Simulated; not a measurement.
# Ga: how the settings move a single-point run

Question: which choices in the input matter for Ga?

Method: reference: DFT, PBE, PAW with the program's default frozen-core files, scalar-relativistic.

**1. The system as given**

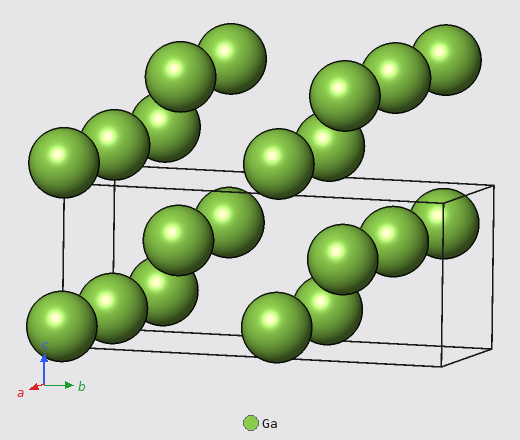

The starting structure, seen slightly off an axis (gallium green). 2×1×2 cells are drawn. The cell drawn here is the conventional one.

As a file:

```xyz
2
Lattice="1.3935 -4.0570 0.0000 1.3935 4.0570 0.0000 -0.1183 0.0000 3.2800" Properties=species:S:1:pos:R:3 pbc="T T T"
Ga    1.3639   -2.9941    0.8200
Ga    1.3047    2.9941    2.4600
```

**2. Baseline**

The input, input.yaml:

```yaml
crystal:
  lattice:
    - [1.3934906686, -4.0570427891, 0.0]
    - [1.3934906686, 4.0570427891, 0.0]
    - [-0.1183409104, 0.0, 3.27998105]
  atoms:
    - { symbol: Ga, position: [0.869, 0.131, 0.25] }
    - { symbol: Ga, position: [0.131, 0.869, 0.75] }
kpoints:
  mp_grid: { grid: [14, 14, 11] }
scf:
  occupations: { method: fermi_dirac, width: 0.05 }
hamiltonian:
  xc: pbe
  pseudopotentials: { kind: paw }
output:
  forces: true
  stress: true
  eigenvalues: true
  efg: { contact_densities: true }
```

The run is started by

```
$ dft run input.yaml --threads 1 --pin off --max-ram 2048MiB --backend cpu --events-out ev --progress --plain --runs-dir out
```

The main lines of its log:

```text
[...]
Basis set: ecut = 420 eV, 717 PW (Γ), exchange–correlation on 60×60×48 points (8 copies of the dense FFT grid, shifted against one another)
[...]
k-points: 582 of 2156
[...]
SCF iter   1: F=—  HF=-7565.998598 eV  |F-HF|=—  |Δ(HF+E_count)|=         —  Δρ=1.14e-3  dr2=5.94e-4  ethr=1.77e-3  ⟨swp⟩=5.6  Hψ=46764  notcnv=0
preconditioner: auto → Kerker (q_TF=auto, 2.571 Å⁻¹)  [metal: Δε(μ)=0.016 eV  Ē_g=17.212 eV  σ=0.050 eV  W_gap=0.08  n_scr=12 (ndim 8)  ℏωp=31.1 eV  f_vac=0.000  D(μ)=0.61/eV (n_scr^D=2)]
SCF iter   2: F=—  HF=-7565.998089 eV  |F-HF|=—  |Δ(HF+E_count)|=   5.08e-4  Δρ=7.96e-4  dr2=3.02e-4  ethr=2.28e-6  ⟨swp⟩=2.0  Hψ=20787  notcnv=0
[...]
SCF iter   6: F=—  HF=-7565.998061 eV  |F-HF|=—  |Δ(HF+E_count)|=   4.54e-7  Δρ=2.27e-5  dr2=9.70e-8  ethr=3.85e-10  ⟨swp⟩=3.1  Hψ=40719  notcnv=0
SCF iter   7: F=-7565.998061 eV  HF=-7565.998061 eV  |F-HF|=4.45e-9  |Δ(HF+E_count)|=   7.56e-8  Δρ=3.49e-6  dr2=3.34e-9  ethr=3.73e-10  ⟨swp⟩=4.2  Hψ=35494  notcnv=0
[...]
SCF converged after 7 iterations
Free energy (F): -7565.998061 eV
[...]
E sigma→0 (E₀):  -7565.995450 eV
[...]
Fermi energy:    9.929746 eV
[...]
  P = ⅓ Tr σ = 1.7494 GPa (17.494 kbar)
[...]
```

Run time: 25 s. Hardware: 1 thread of Arm Neoverse V1, shared host; peak memory 0.57 GiB.

**3. Changed: ecutwfc 40.4 Ry, xc_grid 2**

Edit input.yaml of step 2 so:

```diff
@@ -20 +20,8 @@
   efg: { contact_densities: true }
+  write_density: true
+  write_potential: true
+  elf: true
+  volumetric_format: npy
+basis:
+  ecutwfc: "40.4 Ry"
+  xc_grid: 2
```

The run is started by

```
$ dft run input.yaml --threads 1 --pin off --max-ram 2048MiB --backend cpu --events-out ev --progress --plain --runs-dir out
```

The log of the run:

```text
Engine: dft
Pseudopotentials: kind: paw
Pseudopotential: Ga, paw, valence charge 13, recommended cutoff 420 eV (normal)
Functional definition: PBE
  parameter kappa = 0.804
  parameter beta = 0.06672455060314922
  exchange = pbe_x(kappa = kappa, mu = beta*pi^2/3)
  correlation = pbe_c(beta = beta)
Crystal: 2 atoms, lattice volume = 37.086 Å³
Basis set: ecut = 549.6700021689576 eV, 1093 PW (Γ), exchange–correlation on 72×72×54 points (8 copies of the dense FFT grid, shifted against one another)
Bands: 17, of which v1, the nominal top of the filled ones, is band 13 counted from 1 (12 counted from 0)
Symmetry: 4 space group operations
Space group: C2/c (ITA 15), of the structure as read, at distance tolerance 3.3e-5 Å
k-points: 582 of 2156
Non-local potential: Ga, projectors of the file, l = 0: 2, l = 1: 2, l = 2: 3, l = 3: 1
PAW form: soft (Blöchl's): semilocal exchange-correlation on the pseudo side does not see the compensation charge
PAW one-centre angular grid: Ga, 590 points (default); XC on 64 Gauss nodes
Initial density: superposition of atomic densities (neutral atoms: chi_scale 0, normalization atom), corrected by the library's trained network
Initial wavefunctions: pseudopotential atomic-orbital guess
Functional: x = pbe(κ = 0.804, μ = 0.2195149727645171), c = pbe(β = 0.06672455060314922)
SCF iter   1: F=—  HF=-7566.001564 eV  |F-HF|=—  |Δ(HF+E_count)|=         —  Δρ=1.34e-3  dr2=6.65e-4  ethr=1.77e-3  ⟨swp⟩=5.5  Hψ=47954  notcnv=0
preconditioner: auto → Kerker (q_TF=auto, 2.571 Å⁻¹)  [metal: Δε(μ)=0.016 eV  Ē_g=17.212 eV  σ=0.050 eV  W_gap=0.08  n_scr=12 (ndim 8)  ℏωp=31.1 eV  f_vac=0.000  D(μ)=0.61/eV (n_scr^D=2)]
SCF iter   2: F=—  HF=-7566.001004 eV  |F-HF|=—  |Δ(HF+E_count)|=   5.60e-4  Δρ=6.85e-4  dr2=2.74e-4  ethr=2.56e-6  ⟨swp⟩=2.1  Hψ=20136  notcnv=0
SCF iter   3: F=—  HF=-7566.001101 eV  |F-HF|=—  |Δ(HF+E_count)|=   9.66e-5  Δρ=6.61e-4  dr2=1.08e-4  ethr=1.05e-6  ⟨swp⟩=2.0  Hψ=17381  notcnv=0
SCF iter   4: F=—  HF=-7566.000992 eV  |F-HF|=—  |Δ(HF+E_count)|=   1.08e-4  Δρ=2.16e-4  dr2=2.23e-5  ethr=4.14e-7  ⟨swp⟩=2.0  Hψ=15687  notcnv=0
SCF iter   5: F=—  HF=-7566.000982 eV  |F-HF|=—  |Δ(HF+E_count)|=   9.65e-6  Δρ=1.19e-4  dr2=2.69e-6  ethr=8.59e-8  ⟨swp⟩=2.0  Hψ=17425  notcnv=0
SCF iter   6: F=—  HF=-7566.000981 eV  |F-HF|=—  |Δ(HF+E_count)|=   1.43e-6  Δρ=2.98e-5  dr2=2.12e-7  ethr=1.04e-8  ⟨swp⟩=2.0  Hψ=15835  notcnv=0
SCF iter   7: F=-7566.000981 eV  HF=-7566.000981 eV  |F-HF|=1.03e-10  |Δ(HF+E_count)|=   1.36e-7  Δρ=2.74e-6  dr2=1.71e-9  ethr=3.85e-10  ⟨swp⟩=9.1  Hψ=74243  notcnv=0
SCF 1 converged in 7 iterations: F = -7566.000981 eV  dr2 = 1.71e-9
SCF converged after 7 iterations
Free energy (F): -7566.000981 eV
Harris-Foulkes:  -7566.000981 eV  (|F-HF|=1.03e-10)
Internal energy: -7565.995761 eV  (E = F + TS)
E sigma→0 (E₀):  -7565.998371 eV
Entropy (-TS):   -0.005220 eV (-2.610 meV/atom)
Fermi energy:    9.928788 eV
--- Per-component energies (eV) ---
  E_band       = -67.546166
  E_kinetic    = 229.985674
  E_local      = -3585.567826  (includes V_loc(G=0)·N_el)
  E_nonlocal   = 845.433231
  E_hartree    = 1686.338917
  E_xc         = -138.953330
  E_vxc        = -116.624664  (∫ρ·V_xc dr)
  E_paw        = -3972.244742  (= ΣΔE_a)
  E_vpaw       = -813.449582  (= ΣTr[D̂ρ^β])
  E_aug_tail   = 0.000005  (compensation charges beyond the density's cutoff)
  E_ewald      = -2630.987690
  E_smearing   = -0.005220  (= −TS)
  E_closure    = 0.000000  (closes the sum)
  Σ components = -7566.000981   (vs F -7566.000981, Δ=0.00e0)
--- Forces (eV/Å), atoms counted from 1 ---
  atom   1  Ga     0.00000000     0.20687575     0.00000000
  atom   2  Ga    -0.00000000    -0.20687575    -0.00000000
  max |Σ_I F_I| component: 2.78e-17 eV/Å
--- Stress (GPa, compression-positive) ---
        1.677262       0.000000       0.071875
        0.000000       1.610305      -0.000000
        0.071875      -0.000000       1.952132
  P = ⅓ Tr σ = 1.7466 GPa (17.466 kbar)
--- PAW observables at the nuclei: V_zz in 10²¹ V/m², potentials from the cell's mean, atoms counted from 1 ---
  atom   1  Ga V_zz =    +2.535394   η = 0.5482   by run symmetry: allowed
            electrostatic potential = -4133.226856 V   contact ρ = 187439.622707 e/Å³
  atom   2  Ga V_zz =    +2.535394   η = 0.5482   by run symmetry: allowed
            electrostatic potential = -4133.226856 V   contact ρ = 187439.622707 e/Å³
--- Band table (eV; the first three rows and the last of 582) ---
  k-point 0: bands = ["-5.2295", "-5.2279", "-5.1826", "-5.1591", "-4.8985", "-4.8955", "-4.8683", "-4.8633", "-4.8551", "-4.7121", "-1.3272", "7.6901", "8.2043", "11.9097", "15.6586", "19.2756", "19.9723"]
  k-point 1: bands = ["-5.2368", "-5.2130", "-5.1820", "-5.1461", "-4.9158", "-4.9157", "-4.8573", "-4.8491", "-4.8477", "-4.7258", "-1.2101", "7.8276", "8.0979", "10.9946", "16.9877", "19.3480", "19.3594"]
  k-point 2: bands = ["-5.2448", "-5.1817", "-5.1772", "-5.1149", "-4.9442", "-4.9428", "-4.8635", "-4.8255", "-4.8251", "-4.7627", "-0.8579", "7.4057", "8.2361", "10.0848", "17.5929", "17.6056", "19.5077"]
  k-point 581: bands = ["-5.1928", "-5.1724", "-5.1095", "-5.1077", "-4.9221", "-4.9164", "-4.8727", "-4.8726", "-4.8672", "-4.8536", "3.6234", "3.9627", "5.6285", "5.9682", "20.0110", "21.0925", "21.4324"]
```

Run time: 44 s. Hardware: 1 thread of Arm Neoverse V1, shared host; peak memory 0.68 GiB.

Changing the cutoff and numerical grids moves the energy by -1.5 meV/atom.

**4. Side by side**

| run | ending | energy change | pressure (GPa) | gap (eV) | force (eV/Å) | cycles | time |
| --- | --- | --- | --- | --- | --- | --- | --- |
| reference | converged | 0 | 1.7 | 0.00 | 0.21 | 7 | 25 s |
| 1: ecutwfc 40.4 Ry, xc_grid 2 | converged | -1.5 meV/atom | 1.7 | 0.00 | 0.21 | 7 | 44 s |

Times don't compare one to one where runs were asked for different outputs or read a saved state (see the inputs); cycles may leave out searches for a lower state.

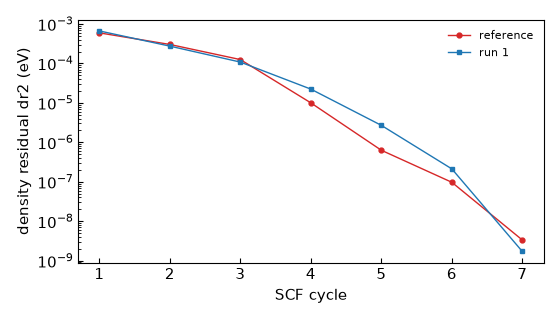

Residual by cycle in the longest SCF loop of each run; runs are numbered as in the table.

**Reading.** Changing the cutoff and numerical grids moves the energy by -1.5 meV/atom.
